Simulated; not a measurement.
# Molecular dynamics of Pnma (COD entry) SnSO4, displaced supercell (96 atoms), part 3 of 3

Wanted: a short trajectory of Pnma (COD entry) SnSO4, displaced supercell (96 atoms) with its pair distributions.

Kohn-Sham DFT, PBE, PAW (set soft_2), plane waves.

The cell: 16 Sn, 16 S and 64 O. The Brillouin zone is sampled at Γ only, in a cell whose shortest periodic width is 9 Å.

So far. Step 3 (Dynamics at 400 K): Over the second half of 190 fs the temperature averages 353 K with swings of 28 K r.m.s. The conserved energy stays within 0.079 meV/atom, peak to peak. From first frame to last Sn has the largest mean square displacement, 0.10 Å² at the end; the farthest move is 0.59 Å. The run spans 0.19 ps, too short for its means to be equilibrium values.

## Step 5: Single point at the last frame

The last frame is solved again with fuller output, to read the electronic structure of a thermally displaced geometry.

The input, input.yaml:

```yaml
crystal:
  lattice:
    - [8.799, 0.0, 0.0]
    - [0.0, 10.638, 0.0]
    - [0.0, 0.0, 14.23]
  atoms:
    - { symbol: Sn, position: [0.2161, 0.16126, 0.10167] }
    - { symbol: Sn, position: [0.31164, 0.3893, 0.35004] }
    - { symbol: Sn, position: [0.81036, 0.40191, 0.39603] }
    - { symbol: Sn, position: [0.71234, 0.10746, 0.15276] }
    [... 86 atom lines left out ...]
    - { symbol: O, position: [0.91099, 0.7532, 0.61431] }
    - { symbol: O, position: [0.5831, 0.74464, 0.84911] }
    - { symbol: O, position: [0.9265, 0.99271, 0.60897] }
    - { symbol: O, position: [0.57469, 0.51666, 0.85884] }
    - { symbol: O, position: [0.06323, 0.72838, 0.90286] }
    - { symbol: O, position: [0.41469, 0.75626, 0.6558] }
kpoints:
  mp_grid: { grid: [1, 1, 1] }
hamiltonian:
  xc: pbe
scf:
  occupations: { method: fermi_dirac, width: 0.05 }
output:
  forces: true
  stress: true
  populations: true
  dos:
    method: { smearing: { sigma: 0.08 } }
    de: 0.1
    projected: { site_lists: { O: [O], S: [S], Sn: [Sn] } }
  eigenvalues: true
  write_density: true
  write_potential: true
  volumetric_format: npy
```

Run with:

```sh
$ dft run input.yaml --threads 4 --pin off --max-ram 8192MiB --backend cpu --events-out ev --progress --plain --runs-dir out
```

Numbers of over 12 decimals in the logs are rounded to 6 here.

What it wrote:

```text
[...]
Crystal: 96 atoms, lattice volume = 1331.982 Å³
Basis set: ecut = 420 eV, 25989 PW (Γ), exchange–correlation on 120×144×192 points (8 copies of the dense FFT grid, shifted against one another)
Bands: 448, of which v1, the nominal top of the filled ones, is band 352 counted from 1 (351 counted from 0)
Symmetry: 1 space group operations
[...]
k-points: 1
[...]
SCF iter   1: F=—  HF=-147101.788542 eV  |F-HF|=—  |Δ(HF+E_count)|=         —  Δρ=3.02e-3  dr2=1.43e-1  ethr=1.77e-3  ⟨swp⟩=5.0  Hψ=1957  notcnv=0  defer=58
[...]
SCF iter   9: F=-147101.737225 eV  HF=-147101.737225 eV  |F-HF|=3.15e-8  |Δ(HF+E_count)|=   1.34e-7  Δρ=1.31e-6  dr2=2.37e-8  ethr=1.42e-11  ⟨swp⟩=16.0  Hψ=3734  notcnv=0
SCF 1 converged in 9 iterations: F = -147101.737225 eV  dr2 = 2.37e-8
[...]
SCF converged after 9 iterations
Free energy (F): -147101.737225 eV
[...]
Internal energy: -147101.737225 eV  (E = F + TS)
E sigma→0 (E₀):  -147101.737225 eV
Fermi energy:    7.382500 eV
[...]
--- Forces (eV/Å), atoms counted from 1 ---
  atom   1  Sn    -0.08499887    -0.39811088    -0.05489460
  atom   2  Sn    -0.43194082     0.50889115     0.35160837
  atom   3  Sn    -0.21454106     0.02995519    -0.29490331
  atom   4  Sn     0.36517283     0.07139701    -0.04565205
  atom   5  S     -1.67535395     0.49739683    -0.60252312
  atom   6  S      2.24716861     0.95316272    -0.87834530
  atom   7  S      0.94162959    -1.41548482    -0.74788045
  atom   8  S      1.33737552     0.01385974    -3.48829811
  atom   9  O     -1.18624433     0.00029292    -0.60017808
  atom  10  O      0.22442630     0.28934831     0.03677153
  atom  11  O      0.49067231     0.30816478     1.06301323
  atom  12  O     -2.02936737    -0.23823624     1.35906046
  atom  13  O      1.13689524    -0.03210484    -0.06966740
  atom  14  O     -0.76092517     0.51344748     0.04961120
[...]
atom  95  O      0.69348206     0.32874923     0.55501076
  atom  96  O      0.38319205    -0.89937867     0.87150283
  max |Σ_I F_I| component: 3.99e-5 eV/Å
--- Stress (GPa, compression-positive) ---
        2.931015      -0.154964       0.620886
       -0.154964       3.326046       0.324492
        0.620886       0.324492       2.512023
  P = ⅓ Tr σ = 2.9230 GPa (29.230 kbar)
--- Band table (eV) ---
[...]
--- Löwdin populations: 96 sites ---
  site symbol       q [e]
     0     Sn     12.9455
     1     Sn     12.9285
     2     Sn     12.9097
[...]
95      O      6.7154
  spilling = 0.013512 (of n_electrons = 704.000000)
```

The job ended after 27 s (4 threads of Arm Neoverse V2, shared host; peak memory 1.9 GiB; 1.7 min of CPU time).

Read from the output:

- free energy: -147101.7372 eV
- free energy per atom: -1532.3098 eV/atom
- SCF cycles: 9
- pressure: 2.923 GPa
- r.m.s. force component: 0.9789 eV/Å
- longest force: 3.824 eV/Å
- Fermi energy: 7.382 eV
- gap (highest filled to lowest empty level): 3.608 eV
- spilling of the projection: 0.01351

Length of the force by element:

| element | coordination | atoms | mean length of the force (eV/Å) | spread | least | most |
| --- | --- | --- | --- | --- | --- | --- |
| O | all | 64 | 1.33 | 0.648 | 0.189 | 3.23 |
| S | all | 16 | 2.77 | 0.693 | 1.71 | 3.82 |
| Sn | all | 16 | 0.583 | 0.267 | 0.279 | 1.34 |

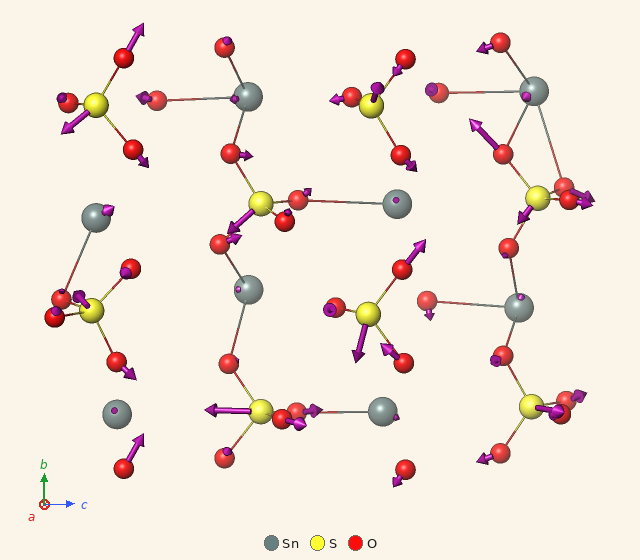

Forces as arrows; the longest in the cell is 3.82 eV/Å. Drawn is a slice 4 Å thick, seen along the normal of the bc plane. Bonds to atoms that aren't drawn are left out.

Löwdin charges by element (they lack the spilled electrons, 0.099 e an atom on average):

| element | coordination | atoms | mean charge (e) | spread | least | most |
| --- | --- | --- | --- | --- | --- | --- |
| O | all | 64 | -0.733 | 0.0201 | -0.787 | -0.697 |
| S | all | 16 | 2.45 | 0.0334 | 2.39 | 2.50 |
| Sn | all | 16 | 1.07 | 0.0209 | 1.01 | 1.10 |

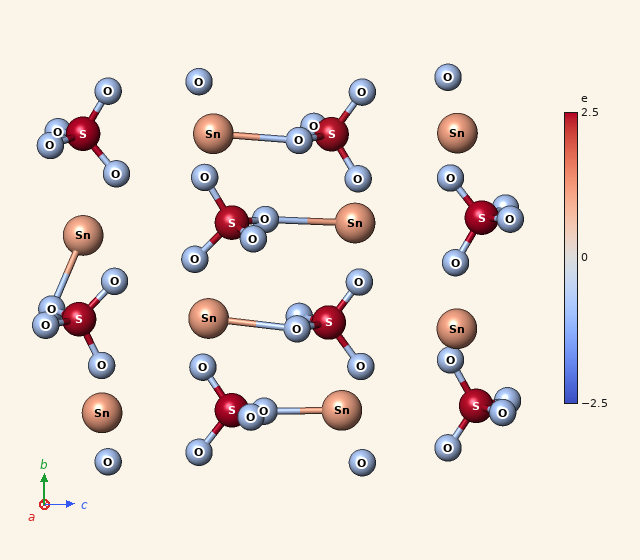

Atoms coloured by Löwdin charge. Drawn is a slice 4 Å thick, seen along the normal of the bc plane. Bonds to atoms that aren't drawn are left out.

Density of states as counts of states in windows of 1 eV (from the Fermi level), total and the larger projections:

| from (eV) | to (eV) | total | O p | Sn p | S p | Sn s | O s |
| --- | --- | --- | --- | --- | --- | --- | --- |
| -10 | -9 | 17.6 | 9.9 | 0.5 | 2.2 | 2.7 | 2.0 |
| -9 | -8 | 57.5 | 34.3 | 1.4 | 10.1 | 2.1 | 8.7 |
| -8 | -7 | 40.0 | 23.1 | 0.7 | 4.9 | 5.3 | 5.2 |
| -7 | -6 | 16.9 | 11.2 | 1.0 | 0.6 | 2.9 | 0.9 |
| -6 | -5 | 60.8 | 51.9 | 4.4 | 0.5 | 1.0 | 0.8 |
| -5 | -4 | 64.0 | 57.7 | 1.5 | 0.7 | 1.3 | 0.5 |
| -4 | -3 | 54.1 | 46.8 | 1.1 | 0.3 | 4.7 | 0.4 |
| -3 | -2 | 67.6 | 57.6 | 1.5 | 0.2 | 7.1 | 0.3 |
| -2 | -1 | 5.5 | 3.3 | 0.3 | 0.0 | 1.7 | 0.0 |
| -1 | 1 | 0.0 | 0.0 | 0.0 | 0.0 | 0.0 | 0.0 |
| 1 | 2 | 4.7 | 0.2 | 3.6 | 0.1 | 0.0 | 0.6 |
| 2 | 3 | 27.7 | 2.0 | 21.5 | 1.0 | 0.1 | 2.0 |
| 3 | 4 | 45.7 | 5.3 | 34.6 | 1.6 | 0.2 | 2.1 |
| 4 | 5 | 19.9 | 3.1 | 12.9 | 1.1 | 0.2 | 0.9 |

The curve was stored every 0.10 eV, coarse against its broadening of 0.08 eV, so these counts are rough.

Between -26 and -10 eV lie 320 more states.

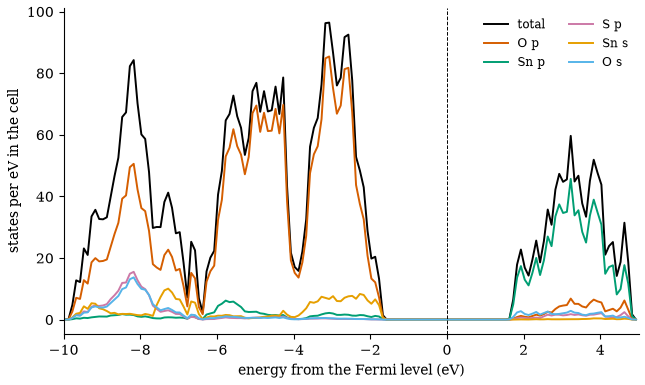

Total and projected density of states, with the broadening of the input.

The levels nearest the highest filled one (over half full), pooled over k-points and spins:

| level less the highest filled one (eV) | occupation |
| --- | --- |
| -0.400 | 2 |
| -0.350 | 2 |
| -0.267 | 2 |
| -0.208 | 2 |
| -0.0841 | 2 |
| 0 | 2 |
| 3.61 | 0 |
| 3.71 | 0 |
| 3.79 | 0 |
| 3.92 | 0 |
| 4.08 | 0 |
| 4.10 | 0 |

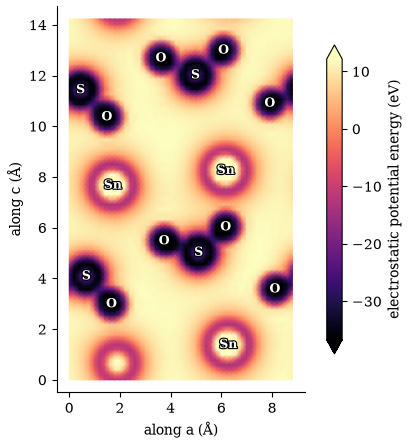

Electrostatic potential energy in the ac plane at fractional y = 0.118, with atoms of Sn and S and O within 0.2 Å of it. With pseudopotentials it is smooth inside the atoms' cores, unlike the true potential. The map starts off the cell's origin, so that atoms lie inside it.

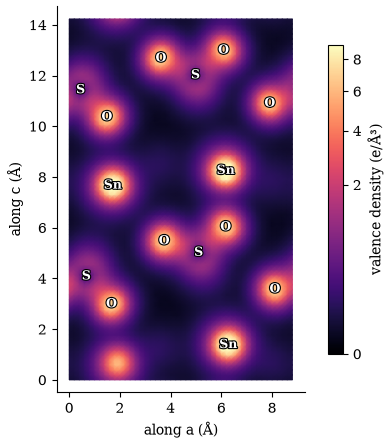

Valence density in the ac plane at fractional y = 0.118, with atoms of Sn and S and O within 0.2 Å of it. It is the smooth field of the valence electrons, not physical close to the nuclei. The map starts off the cell's origin, so that atoms lie inside it. The colour scale is stretched toward low values.

Mean Löwdin charges: O -0.73, S +2.45, Sn +1.07 e (they miss 1.4 % of the electrons, so they add up to more than the cell's charge). The largest share in the top eV of filled states is O p (83 % of the projected weight), and in the lowest eV of empty states Sn p (79 % of the projected weight).

Local excerpt of 9 atoms (numbers count through the whole input) about S31, picked at random; x, y, z are measured from there.

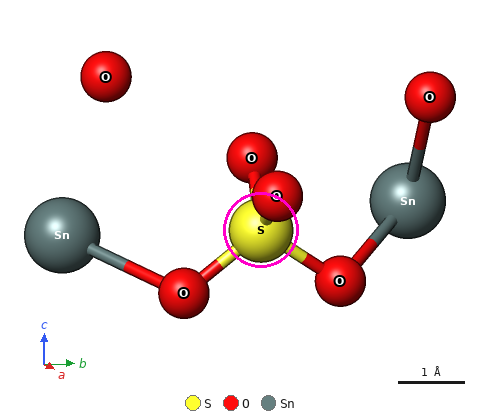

The atoms of the table, within 3.4 Å (arrows a, b, c point along x, y, z); some may hide others; the central atom is ringed.

| atom | x | y | z | distance (Å) | Löwdin charge (e) | Fx | Fy | Fz (eV/Å) |
| --- | --- | --- | --- | --- | --- | --- | --- | --- |
| S31 | 0.00 | 0.00 | 0.00 | 0.00 | 2.43 | 0.98 | 1.31 | -0.49 |
| O35 | 1.30 | -0.05 | 0.69 | 1.48 | -0.76 | -0.28 | -0.26 | -0.12 |
| O39 | -1.16 | 0.14 | 0.96 | 1.51 | -0.72 | -0.24 | -0.90 | 0.14 |
| O43 | -0.11 | -1.18 | -0.94 | 1.51 | -0.71 | -0.40 | 0.32 | 0.80 |
| O45 | -0.10 | 1.27 | -0.83 | 1.52 | -0.72 | 0.02 | -0.18 | -0.03 |
| Sn76 | -1.68 | 2.70 | 0.15 | 3.18 | 1.08 | 0.34 | 0.07 | -0.01 |
| Sn28 | -1.88 | -2.66 | -0.24 | 3.27 | 1.05 | -0.01 | -0.21 | 0.46 |
| O81 | 0.02 | 2.64 | 1.96 | 3.29 | -0.77 | 1.32 | -0.23 | 0.95 |
| O33 | -0.14 | -2.39 | 2.41 | 3.40 | -0.75 | -1.79 | 0.62 | -0.88 |

## Step 6: Outcome

```
mean temperature, second half                                : 352.5 K
temperature swing, second half                               : 28.01 K
mean pressure, second half                                   : 2.808 GPa
slope of the conserved energy against time, by least squares : 0.1603 meV/atom/ps
free energy per atom                                         : -1532.3098 eV/atom
density                                                      : 4.284 g/cm³
pressure                                                     : 2.923 GPa
r.m.s. force component                                       : 0.9789 eV/Å
gap (highest filled to lowest empty level)             : 3.608 eV
wall time of the 3 DFT runs                                  : 32 min
```

**Reading.** Over the second half of 190 fs the temperature averages 353 K with swings of 28 K r.m.s. The conserved energy stays within 0.079 meV/atom, peak to peak. The run spans 0.19 ps, too short for its means to be equilibrium values. Between filled and empty levels lie 3.61 eV at Γ alone; the mesh holds the band edges only if they fold onto it, so the gap at this level can be narrower or closed, while semilocal functionals tend to narrow gaps against experiment.

**Limits.** The published positions, changed by the recipe (random displacements or longer bonds to H), lie far from the minimum at this level of theory. The pressure of 2.9 GPa is that of one thermal frame at a volume set beforehand, without the kinetic term.

[Logs are printed without paths, hosts, clocks, repeated set-up lines and the standing remarks that a program may print on its own settings, such as how far it seeks lower states.]

[Hosts, paths, dates, database ids (printed as entryN), source tags and the programs' standing remarks are cut or masked in the printed files.]
